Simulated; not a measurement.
# CO on InAs (100), part 2 of 3

Aim: for InAs, find where and how strongly CO adsorbs.

DFT PBEsol, scalar-relativistic, plane waves, PAW.

## Step 4: Start: CO, bridge (In-In)

The COD entry's cell or inner coordinates are ideal or old and differ from later refinements, so a difference from it is no clean test against experiment.

The input, input.yaml:

```yaml
crystal:
  lattice:
    - [4.3044884351, 0.0, 0.0]
    - [0.0, 4.3044884351, 0.0]
    - [0.0, 0.0, 27.7593324049]
  atoms:
    - { symbol: As, position: [0.0, 0.5, 0.3062033292] }
    - { symbol: In, position: [0.5, 0.5, 0.3610269272] }
    - { symbol: As, position: [0.5, 0.0, 0.4158505252] }
    - { symbol: In, position: [0.0, 0.0, 0.4691618336] }
    - { symbol: As, position: [0.0, 0.5, 0.5254957286] }
    - { symbol: In, position: [0.5, 0.5, 0.5823121571] }
    - { symbol: C, position: [0.5, 1.0, 0.6039265097] }
    - { symbol: O, position: [0.5, 1.0, 0.645354019] }
basis:
  ecutwfc: 420
kpoints:
  mp_grid: { grid: [7, 7, 1] }
hamiltonian:
  xc: pbesol
scf:
  occupations: { method: gaussian, width: 0.1 }
output:
  forces: true
  eigenvalues: true
relax:
  adjacent_minimum: "off"
  f_tol: 0.03
  max_steps: 70
  constraints: [{ sites: [0, 1, 2] }]
efield:
  axis: 3
  dipole_correction: true
  ramp_width: 0.04
```

Launch:

```console
> dft run input.yaml --threads 2 --pin off --max-ram 5120MiB --backend cpu --events-out ev --progress --plain --runs-dir out
```

Log:

```text
Warning: RAYON_NUM_THREADS=2 ignored (pool sized by the plan → 2); use --threads N
Engine: dft, aarch64-unknown-linux-gnu
Pseudopotentials: kind: paw
Pseudopotential: As, paw, valence charge 15, recommended cutoff 420 eV (normal), As.paw
Pseudopotential: In, paw, valence charge 13, recommended cutoff 420 eV (normal), In.paw
Pseudopotential: C, paw, valence charge 4, recommended cutoff 420 eV (normal), C.paw
Pseudopotential: O, paw, valence charge 6, recommended cutoff 420 eV (normal), O.paw
Functional definition: PBEsol
  exchange = pbesol_x
  correlation = pbesol_c
Crystal: 8 atoms, lattice volume = 514.342 Å³
Basis set: ecut = 420 eV, 10021 PW (Γ), exchange–correlation on 60×60×384 points (8 copies of the dense FFT grid, shifted against one another)
Bands: 57, of which v1, the nominal top of the filled ones, is band 47 counted from 1 (46 counted from 0)
Symmetry: 4 space group operations
Space group: Pmm2 (ITA 25), of the structure as read, at distance tolerance 8.0e-5 Å
k-points: 16 of 49
Non-local potential: As, projectors of the file, l = 0: 2, l = 1: 2, l = 2: 3, l = 3: 1
Non-local potential: In, projectors of the file, l = 0: 2, l = 1: 2, l = 2: 2, l = 3: 2
Non-local potential: C, projectors of the file, l = 0: 2, l = 1: 2, l = 2: 1
Non-local potential: O, projectors of the file, l = 0: 2, l = 1: 2, l = 2: 1
PAW form: soft (Blöchl's): semilocal exchange-correlation on the pseudo side does not see the compensation charge
PAW frozen core: As, regenerated for the run's functional, and the local potential with it (the file was generated under x = pbe(κ = 0.804, μ = 0.2195149727645171), c = pbe(β = 0.06672455060314922))
PAW frozen core: In, regenerated for the run's functional, and the local potential with it (the file was generated under x = pbe(κ = 0.804, μ = 0.2195149727645171), c = pbe(β = 0.06672455060314922))
PAW frozen core: C, regenerated for the run's functional, and the local potential with it (the file was generated under x = pbe(κ = 0.804, μ = 0.2195149727645171), c = pbe(β = 0.06672455060314922))
PAW frozen core: O, regenerated for the run's functional, and the local potential with it (the file was generated under x = pbe(κ = 0.804, μ = 0.2195149727645171), c = pbe(β = 0.06672455060314922))
PAW one-centre angular grid: As, 590 points (default); XC on 64 Gauss nodes
PAW one-centre angular grid: In, 590 points (default); XC on 64 Gauss nodes
PAW one-centre angular grid: C, 110 points (default); XC on 64 Gauss nodes
PAW one-centre angular grid: O, 110 points (default); XC on 64 Gauss nodes
Initial density: superposition of atomic densities (neutral atoms: chi_scale 0, normalization atom), corrected by the library's trained network
Initial wavefunctions: pseudopotential atomic-orbital guess
Functional: x = pbesol(κ = 0.804, μ = 0.12345679012345678), c = pbesol(β = 0.046)
SCF iter   1: F=—  HF=-31818.576715 eV  |F-HF|=—  |Δ(HF+E_count)|=         —  Δρ=4.78e-3  dr2=6.86e-1  ethr=1.77e-3  p=0.076 e·Å  D=2.66e-2 V/Å  ΔV_dip=-0.74 eV  dr2_dipole=2.73e-1  V_vac-E_F(+/−)=5.03/5.77 eV  ⟨swp⟩=7.6  Hψ=3882  notcnv=0  defer=6
efield: sawtooth ramp at fractional position 0.9558 (placed from the atoms, in the widest stretch of the axis that holds none; the zero of the levels goes with the place), width 0.0400; the density the first Hamiltonian is built on has a dipole p = 0.076 e·Å; the dipole correction subtracts the counter field D = 2.66e-2 V/Å, which shifts the + side's vacuum level by -0.74 eV against the − side's; the planar-averaged density in the ramp window peaks in size at 1.5e-6 e/Å³
preconditioner: auto → LDOS  [metal: Δε(μ)=0.074 eV  Ē_g=12.744 eV  σ=0.100 eV  W_gap=0.37  n_scr=70 (ndim 8)  ℏωp=12.9 eV  f_vac=0.596  D(μ)=4.28/eV (n_scr^D=10)  β→1.0]
SCF iter   2: F=—  HF=-31818.526342 eV  |F-HF|=—  |Δ(HF+E_count)|=   5.04e-2  Δρ=2.34e-3  dr2=1.26e-1  ethr=7.30e-4  p=0.149 e·Å  D=5.23e-2 V/Å  ΔV_dip=-1.45 eV  dr2_dipole=4.48e-2  V_vac-E_F(+/−)=4.31/5.77 eV  ⟨swp⟩=2.3  Hψ=1326  notcnv=0  defer=58
SCF iter   3: F=—  HF=-31818.528948 eV  |F-HF|=—  |Δ(HF+E_count)|=   2.61e-3  Δρ=6.79e-4  dr2=2.83e-3  ethr=1.34e-4  p=0.148 e·Å  D=5.20e-2 V/Å  ΔV_dip=-1.44 eV  dr2_dipole=8.40e-5  V_vac-E_F(+/−)=4.32/5.76 eV  ⟨swp⟩=2.4  Hψ=1197  notcnv=0  defer=58
SCF iter   4: F=—  HF=-31818.529215 eV  |F-HF|=—  |Δ(HF+E_count)|=   2.67e-4  Δρ=2.87e-4  dr2=5.03e-4  ethr=3.01e-6  p=0.149 e·Å  D=5.26e-2 V/Å  ΔV_dip=-1.46 eV  dr2_dipole=1.53e-5  V_vac-E_F(+/−)=4.30/5.76 eV  ⟨swp⟩=2.0  Hψ=1622  notcnv=0  defer=58
SCF iter   5: F=—  HF=-31818.529322 eV  |F-HF|=—  |Δ(HF+E_count)|=   1.07e-4  Δρ=7.32e-5  dr2=1.00e-4  ethr=5.35e-7  p=0.150 e·Å  D=5.27e-2 V/Å  ΔV_dip=-1.46 eV  dr2_dipole=3.10e-5  V_vac-E_F(+/−)=4.30/5.76 eV  ⟨swp⟩=2.1  Hψ=1533  notcnv=0  defer=58
SCF iter   6: F=-31818.529331 eV  HF=-31818.529338 eV  |F-HF|=6.73e-6  |Δ(HF+E_count)|=   1.57e-5  Δρ=2.20e-5  dr2=8.24e-6  ethr=2.39e-8  p=0.150 e·Å  D=5.27e-2 V/Å  ΔV_dip=-1.46 eV  dr2_dipole=1.41e-6  V_vac-E_F(+/−)=4.30/5.76 eV  ⟨swp⟩=13.1  Hψ=4695  notcnv=0
SCF 1 converged in 6 iterations: F = -31818.529331 eV  dr2 = 8.24e-6
relax step   1: F+E_penalty+E_count = -31818.52933079 eV  Δ(F+E_penalty+E_count) = +0.000e0 eV  max|allowed force component| = 4.657e0 eV/Å  Δτ_max = 0.0000 Å  (6 SCF iters, dr2 threshold 2.25e-5 eV, accepted)
Initial density: handed on by an earlier stage of this run
Initial wavefunctions: those handed on with the density
iter 1 solved again at ethr=2.02e-4 eV; its pass at ethr=3.10e-3 eV (dr2=1.90e-1 eV) is discarded
SCF iter   1: F=—  HF=-31819.207955 eV  |F-HF|=—  |Δ(HF+E_count)|=         —  Δρ=8.27e-3  dr2=1.98e-1  ethr=2.02e-4  p=0.150 e·Å  D=5.27e-2 V/Å  ΔV_dip=-1.46 eV  dr2_dipole=8.73e-3  V_vac-E_F(+/−)=4.31/5.78 eV  ⟨swp⟩=2.0  Hψ=3517  notcnv=0  defer=36
efield: sawtooth ramp at fractional position 0.9558 (handed on by an earlier solve), width 0.0400; the density the first Hamiltonian is built on has a dipole p = 0.150 e·Å; the dipole correction subtracts the counter field D = 5.27e-2 V/Å, which shifts the + side's vacuum level by -1.46 eV against the − side's; the planar-averaged density in the ramp window peaks in size at 5.0e-7 e/Å³
preconditioner: auto → LDOS  [metal: Δε(μ)=0.071 eV  Ē_g=12.735 eV  σ=0.100 eV  W_gap=0.35  n_scr=70 (ndim 8)  ℏωp=12.9 eV  f_vac=0.599  D(μ)=5.21/eV (n_scr^D=10)  β→1.0]
SCF iter   2: F=—  HF=-31819.162542 eV  |F-HF|=—  |Δ(HF+E_count)|=   4.54e-2  Δρ=3.16e-3  dr2=6.07e-2  ethr=2.02e-4  p=0.088 e·Å  D=3.09e-2 V/Å  ΔV_dip=-0.86 eV  dr2_dipole=3.86e-3  V_vac-E_F(+/−)=4.93/5.79 eV  ⟨swp⟩=2.8  Hψ=1572  notcnv=0  defer=36
SCF iter   3: F=—  HF=-31819.157995 eV  |F-HF|=—  |Δ(HF+E_count)|=   4.55e-3  Δρ=8.40e-4  dr2=4.99e-3  ethr=6.46e-5  p=0.100 e·Å  D=3.51e-2 V/Å  ΔV_dip=-0.97 eV  dr2_dipole=8.01e-4  V_vac-E_F(+/−)=4.82/5.79 eV  ⟨swp⟩=2.0  Hψ=1499  notcnv=0  defer=56
SCF iter   4: F=—  HF=-31819.157297 eV  |F-HF|=—  |Δ(HF+E_count)|=   6.98e-4  Δρ=2.32e-4  dr2=5.45e-4  ethr=5.31e-6  p=0.097 e·Å  D=3.42e-2 V/Å  ΔV_dip=-0.95 eV  dr2_dipole=1.68e-4  V_vac-E_F(+/−)=4.84/5.79 eV  ⟨swp⟩=2.0  Hψ=1328  notcnv=0  defer=56
SCF iter   5: F=—  HF=-31819.157623 eV  |F-HF|=—  |Δ(HF+E_count)|=   3.26e-4  Δρ=1.30e-4  dr2=1.20e-4  ethr=5.80e-7  p=0.096 e·Å  D=3.37e-2 V/Å  ΔV_dip=-0.93 eV  dr2_dipole=1.53e-5  V_vac-E_F(+/−)=4.86/5.79 eV  ⟨swp⟩=2.1  Hψ=1492  notcnv=0  defer=56
SCF iter   6: F=-31819.157704 eV  HF=-31819.157687 eV  |F-HF|=1.68e-5  |Δ(HF+E_count)|=   6.42e-5  Δρ=6.55e-5  dr2=2.54e-5  ethr=1.06e-7  p=0.095 e·Å  D=3.35e-2 V/Å  ΔV_dip=-0.93 eV  dr2_dipole=4.82e-7  V_vac-E_F(+/−)=4.86/5.79 eV  ⟨swp⟩=12.1  Hψ=4570  notcnv=0
SCF 2 converged in 6 iterations: F = -31819.157704 eV  dr2 = 2.54e-5
relax step   2: F+E_penalty+E_count = -31819.15770368 eV  Δ(F+E_penalty+E_count) = -6.284e-1 eV  max|allowed force component| = 1.219e0 eV/Å  Δτ_max = 0.1951 Å  (6 SCF iters, dr2 threshold 1.00e-4 eV, accepted)
SCF iter   1: F=—  HF=-31819.454571 eV  |F-HF|=—  |Δ(HF+E_count)|=         —  Δρ=1.29e-2  dr2=3.44e-1  ethr=2.96e-3  p=0.095 e·Å  D=3.35e-2 V/Å  ΔV_dip=-0.93 eV  dr2_dipole=2.07e-2  V_vac-E_F(+/−)=4.85/5.78 eV  ⟨swp⟩=4.0  Hψ=2310  notcnv=0  defer=31
efield: sawtooth ramp at fractional position 0.9558 (handed on by an earlier solve), width 0.0400; the density the first Hamiltonian is built on has a dipole p = 0.095 e·Å; the dipole correction subtracts the counter field D = 3.35e-2 V/Å, which shifts the + side's vacuum level by -0.93 eV against the − side's; the planar-averaged density in the ramp window peaks in size at 8.7e-7 e/Å³
preconditioner: auto → LDOS  [metal: Δε(μ)=0.045 eV  Ē_g=12.752 eV  σ=0.100 eV  W_gap=0.25  n_scr=70 (ndim 8)  ℏωp=12.9 eV  f_vac=0.595  D(μ)=4.39/eV (n_scr^D=10)  β→1.0]
SCF iter   2: F=—  HF=-31819.408680 eV  |F-HF|=—  |Δ(HF+E_count)|=   4.59e-2  Δρ=4.03e-3  dr2=8.02e-2  ethr=3.66e-4  p=0.073 e·Å  D=2.58e-2 V/Å  ΔV_dip=-0.71 eV  dr2_dipole=1.13e-3  V_vac-E_F(+/−)=5.10/5.82 eV  ⟨swp⟩=2.4  Hψ=1680  notcnv=0  defer=51
SCF iter   3: F=—  HF=-31819.396800 eV  |F-HF|=—  |Δ(HF+E_count)|=   1.19e-2  Δρ=1.35e-3  dr2=7.38e-3  ethr=8.53e-5  p=0.081 e·Å  D=2.84e-2 V/Å  ΔV_dip=-0.79 eV  dr2_dipole=1.82e-5  V_vac-E_F(+/−)=5.02/5.81 eV  ⟨swp⟩=2.0  Hψ=1476  notcnv=0  defer=51
SCF iter   4: F=—  HF=-31819.396707 eV  |F-HF|=—  |Δ(HF+E_count)|=   9.22e-5  Δρ=2.07e-4  dr2=1.94e-4  ethr=7.85e-6  p=0.081 e·Å  D=2.84e-2 V/Å  ΔV_dip=-0.79 eV  dr2_dipole=1.21e-5  V_vac-E_F(+/−)=5.02/5.81 eV  ⟨swp⟩=2.0  Hψ=1311  notcnv=0  defer=50
SCF iter   5: F=—  HF=-31819.396854 eV  |F-HF|=—  |Δ(HF+E_count)|=   1.47e-4  Δρ=6.61e-5  dr2=2.89e-5  ethr=2.07e-7  p=0.080 e·Å  D=2.81e-2 V/Å  ΔV_dip=-0.78 eV  dr2_dipole=6.68e-7  V_vac-E_F(+/−)=5.03/5.81 eV  ⟨swp⟩=2.1  Hψ=1371  notcnv=0  defer=48
SCF iter   6: F=-31819.396876 eV  HF=-31819.396873 eV  |F-HF|=3.85e-6  |Δ(HF+E_count)|=   1.83e-5  Δρ=2.78e-5  dr2=6.92e-6  ethr=3.08e-8  p=0.080 e·Å  D=2.81e-2 V/Å  ΔV_dip=-0.78 eV  dr2_dipole=1.65e-7  V_vac-E_F(+/−)=5.03/5.81 eV  ⟨swp⟩=13.6  Hψ=3943  notcnv=0
SCF 3 converged in 6 iterations: F = -31819.396876 eV  dr2 = 6.92e-6
relax step   3: F+E_penalty+E_count = -31819.39687645 eV  Δ(F+E_penalty+E_count) = -2.392e-1 eV  max|allowed force component| = 1.411e0 eV/Å  Δτ_max = 0.1945 Å  (6 SCF iters, dr2 threshold 9.29e-5 eV, accepted)
[... 10 lines left out ...]
relax step   4: F+E_penalty+E_count = -31819.46408263 eV  Δ(F+E_penalty+E_count) = -6.721e-2 eV  max|allowed force component| = 6.947e-1 eV/Å  Δτ_max = 0.1936 Å  (6 SCF iters, dr2 threshold 1.00e-4 eV, accepted)
[... 10 lines left out ...]
relax step   5: F+E_penalty+E_count = -31819.48451763 eV  Δ(F+E_penalty+E_count) = -2.044e-2 eV  max|allowed force component| = 2.050e-2 eV/Å  Δτ_max = 0.1803 Å  (6 SCF iters, dr2 threshold 1.00e-4 eV, accepted)
iter 1 solved again at ethr=1.29e-9 eV; its pass at ethr=3.10e-3 eV (dr2=1.21e-6 eV) is discarded
SCF iter   1: F=—  HF=-31819.484511 eV  |F-HF|=—  |Δ(HF+E_count)|=         —  Δρ=1.37e-5  dr2=1.21e-6  ethr=1.29e-9  p=0.094 e·Å  D=3.32e-2 V/Å  ΔV_dip=-0.92 eV  dr2_dipole=1.00e-8  V_vac-E_F(+/−)=4.90/5.82 eV  ⟨swp⟩=1.0  Hψ=2240  notcnv=0
efield: sawtooth ramp at fractional position 0.9558 (handed on by an earlier solve), width 0.0400; the density the first Hamiltonian is built on has a dipole p = 0.094 e·Å; the dipole correction subtracts the counter field D = 3.32e-2 V/Å, which shifts the + side's vacuum level by -0.92 eV against the − side's; the planar-averaged density in the ramp window peaks in size at 1.0e-6 e/Å³
preconditioner: auto → LDOS  [metal: Δε(μ)=0.081 eV  Ē_g=12.648 eV  σ=0.100 eV  W_gap=0.40  n_scr=70 (ndim 8)  ℏωp=12.9 eV  f_vac=0.584  D(μ)=5.05/eV (n_scr^D=10)  β→1.0]
SCF iter   2: F=—  HF=-31819.484518 eV  |F-HF|=—  |Δ(HF+E_count)|=   6.87e-6  Δρ=9.50e-6  dr2=4.97e-7  ethr=1.28e-9  p=0.094 e·Å  D=3.32e-2 V/Å  ΔV_dip=-0.92 eV  dr2_dipole=9.87e-10  V_vac-E_F(+/−)=4.89/5.82 eV  ⟨swp⟩=2.1  Hψ=1606  notcnv=0
SCF iter   3: F=-31819.484518 eV  HF=-31819.484518 eV  |F-HF|=4.89e-7  |Δ(HF+E_count)|=   2.10e-7  Δρ=3.54e-6  dr2=6.56e-8  ethr=1.06e-10  p=0.094 e·Å  D=3.32e-2 V/Å  ΔV_dip=-0.92 eV  dr2_dipole=1.62e-10  V_vac-E_F(+/−)=4.89/5.82 eV  ⟨swp⟩=5.7  Hψ=3857  notcnv=0
SCF 6 converged in 3 iterations: F = -31819.484518 eV  dr2 = 6.56e-8
relax step   6: F+E_penalty+E_count = -31819.48451832 eV  Δ(F+E_penalty+E_count) = -6.898e-7 eV  max|allowed force component| = 2.047e-2 eV/Å  Δτ_max = 0.0000 Å  (3 SCF iters, accepted)
SCF converged after 3 iterations
Free energy (F): -31819.484518 eV
Harris-Foulkes:  -31819.484518 eV  (|F-HF|=4.89e-7)
Internal energy: -31819.459288 eV  (E = F + TS)
E sigma→0 (E₀):  -31819.471903 eV
Entropy (-TS):   -0.025230 eV (-3.154 meV/atom)
Fermi energy:    -0.689575 eV
Dipole field:    D = 0.033210 V/Å  (p = 0.094396 e·Å, saw-weighted, corrected)
Work function:   Φ+ = 4.8948 eV   Φ− = 5.8167 eV
Levels:          The Fermi level and band energies are counted from a zero that moves with the ramp; work functions are not
--- Per-component energies (eV) ---
  E_band       = -1749.165370
  E_kinetic    = 1290.839842
  E_local      = -87059.162575  (includes V_loc(G=0)·N_el)
  E_nonlocal   = -823.707068
  E_hartree    = 42887.983219
  E_xc         = -989.784966
  E_vxc        = -680.154394  (∫ρ·V_xc dr)
  E_paw        = -17876.385259  (= ΣΔE_a)
  E_vpaw       = -254.020858  (= ΣTr[D̂ρ^β])
  E_aug_tail   = 0.002536  (compensation charges beyond the density's cutoff)
  E_efield     = 0.001567  (sawtooth field / dipole correction)
  E_vefield    = 1.061924  (∫n·V_field dr)
  E_ewald      = 30747.090035
  E_core_change = 3.663382  (= ΣΔE_core)
  E_smearing   = -0.025230  (= −TS)
  E_closure    = 0.000000  (closes the sum)
  Σ components = -31819.484518   (vs F -31819.484518, Δ=0.00e0)
--- Forces (eV/Å), atoms counted from 1 ---
  atom   1  As     0.00000000     0.00000000     0.12809191
  atom   2  In     0.00000000     0.00000000    -0.38286536
  atom   3  As     0.00000000     0.00000000     0.23745417
  atom   4  In     0.00000000     0.00000000     0.02046616
  atom   5  As     0.00000000     0.00000000    -0.01021081
  atom   6  In     0.00000000     0.00000000    -0.00165250
  atom   7  C      0.00000000     0.00000000     0.01683388
  atom   8  O      0.00000000     0.00000000    -0.00816097
  max |Σ_I F_I| component: 4.35e-5 eV/Å
--- Band table (eV; the first three rows and the last of 16) ---
  k-point 0: bands = ["-35.8932", "-35.8903", "-35.8887", "-35.8731", "-35.8657", "-35.6698", "-35.6651", "-35.6482", "-35.6362", "-35.6353", "-35.4929", "-35.4599", "-35.4379", "-35.3338", "-35.3270", "-24.6273", "-15.2728", "-15.1523", "-15.1515", "-15.0995", "-15.0933", "-15.0708", "-14.9806", "-14.9757", "-14.9167", "-14.8747", "-14.5416", "-14.4520", "-14.3922", "-14.3522", "-14.3043", "-12.2032", "-11.4074", "-10.2688", "-10.1023", "-7.5434", "-7.5349", "-7.3965", "-5.3251", "-3.4933", "-2.7002", "-2.6044", "-1.8305", "-1.6540", "-1.6217", "-0.7480", "0.0307", "0.2791", "0.3260", "0.9584", "1.1745", "1.3796", "1.6783", "1.8734", "2.6094", "3.8483", "4.1156"]
  k-point 1: bands = ["-35.8932", "-35.8903", "-35.8887", "-35.8730", "-35.8657", "-35.6698", "-35.6651", "-35.6482", "-35.6361", "-35.6353", "-35.4928", "-35.4599", "-35.4379", "-35.3338", "-35.3270", "-24.6262", "-15.2662", "-15.1568", "-15.1510", "-15.0937", "-15.0892", "-15.0735", "-14.9920", "-14.9754", "-14.9143", "-14.8770", "-14.5387", "-14.4581", "-14.3918", "-14.3509", "-14.3069", "-12.0809", "-11.3230", "-10.2462", "-10.0998", "-7.7191", "-7.5378", "-7.1795", "-5.4574", "-3.9331", "-2.9178", "-2.5974", "-2.5474", "-1.7776", "-1.3677", "-0.7645", "-0.4697", "-0.0922", "0.8733", "1.2095", "1.3033", "1.6512", "2.0398", "2.3931", "3.2213", "3.7806", "4.1236"]
  k-point 2: bands = ["-35.8932", "-35.8902", "-35.8888", "-35.8729", "-35.8658", "-35.6698", "-35.6651", "-35.6483", "-35.6359", "-35.6353", "-35.4927", "-35.4600", "-35.4379", "-35.3338", "-35.3270", "-24.6240", "-15.2529", "-15.1658", "-15.1497", "-15.0897", "-15.0793", "-15.0722", "-15.0160", "-14.9748", "-14.9088", "-14.8823", "-14.5422", "-14.4602", "-14.3908", "-14.3479", "-14.3128", "-11.7513", "-11.1246", "-10.2251", "-10.1042", "-7.9131", "-7.5249", "-6.9018", "-5.7972", "-4.8336", "-3.7098", "-3.0391", "-2.3186", "-1.6690", "-1.4842", "-0.9783", "-0.8320", "-0.4705", "1.0702", "1.2861", "1.4611", "1.8221", "2.6482", "3.5340", "3.9097", "4.1658", "4.5704"]
  k-point 15: bands = ["-35.8934", "-35.8900", "-35.8889", "-35.8725", "-35.8659", "-35.6701", "-35.6648", "-35.6484", "-35.6356", "-35.6354", "-35.4924", "-35.4601", "-35.4380", "-35.3339", "-35.3267", "-24.6179", "-15.2923", "-15.1714", "-15.1276", "-15.1009", "-15.0938", "-15.0646", "-15.0145", "-14.9401", "-14.9049", "-14.8900", "-14.5258", "-14.4801", "-14.3896", "-14.3349", "-14.3111", "-10.7387", "-10.4749", "-10.0775", "-9.7066", "-8.0699", "-7.6626", "-6.6249", "-6.3460", "-5.8324", "-5.5498", "-3.5103", "-3.3620", "-2.9708", "-2.6444", "-1.5896", "-1.3476", "-1.1455", "0.6134", "1.4549", "1.8775", "2.3650", "2.5581", "3.4731", "3.6949", "3.8950", "5.4151"]
--- Relaxed structure (6 steps of the walk, 6 accepted, 0 SCFs on fresh bases) ---
  F+E_penalty+E_count = -31819.48451832 eV   max|allowed force component| = 2.047e-2 eV/Å
  atoms:
    - { symbol: As, position: [0.0, 0.5, 0.3062033292] }
    - { symbol: In, position: [0.5, 0.5, 0.3610269272] }
    - { symbol: As, position: [0.5, 0.0, 0.41585052520000004] }
    - { symbol: In, position: [0.0, 0.0, 0.468919681000726] }
    - { symbol: As, position: [0.0, 0.5, 0.525690504572272] }
    - { symbol: In, position: [0.5, 0.5, 0.5799013650304369] }
    - { symbol: C, position: [0.5, 1.0, 0.6279105908943396] }
    - { symbol: O, position: [0.5, 1.0, 0.6698077616752538] }
```

It took 2.2 min on 2 threads of Arm Neoverse V2, shared host; peak memory 0.9 GiB.

Relaxation path:

```csv
step,energy from step 1 (eV/cell),largest force component (eV/Å)
1,0.0000,4.6566
2,-0.6284,1.2189
3,-0.8675,1.4111
4,-0.9348,0.6947
5,-0.9552,0.0205
6,-0.9552,0.0205
```

Step 1 is the start.

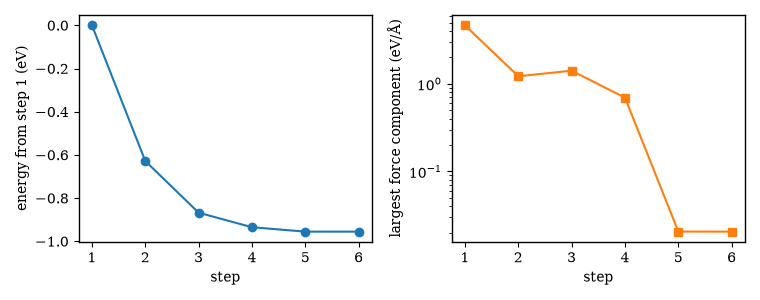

Energy and largest force along the relaxation.

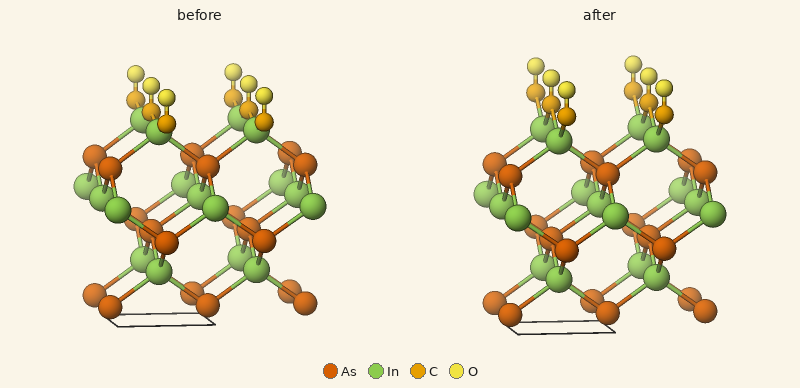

Before and after, at one scale.

Read from this run: work function 4.89 eV (top face), 5.82 eV (bottom face); dipole along +c 0.094 e·Å per cell.

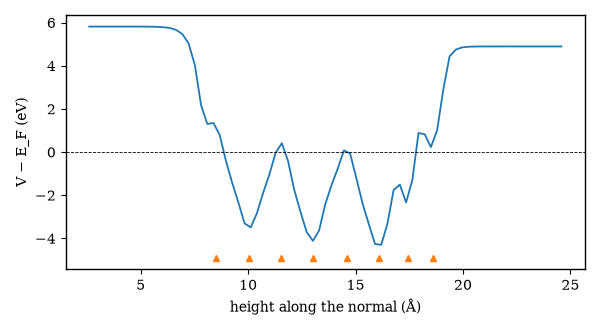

Plane-averaged electrostatic potential energy of an electron across the slab, counted from the Fermi level; triangles mark the atomic planes. The flat parts are the vacuum levels.

[end of part 2 of 3]
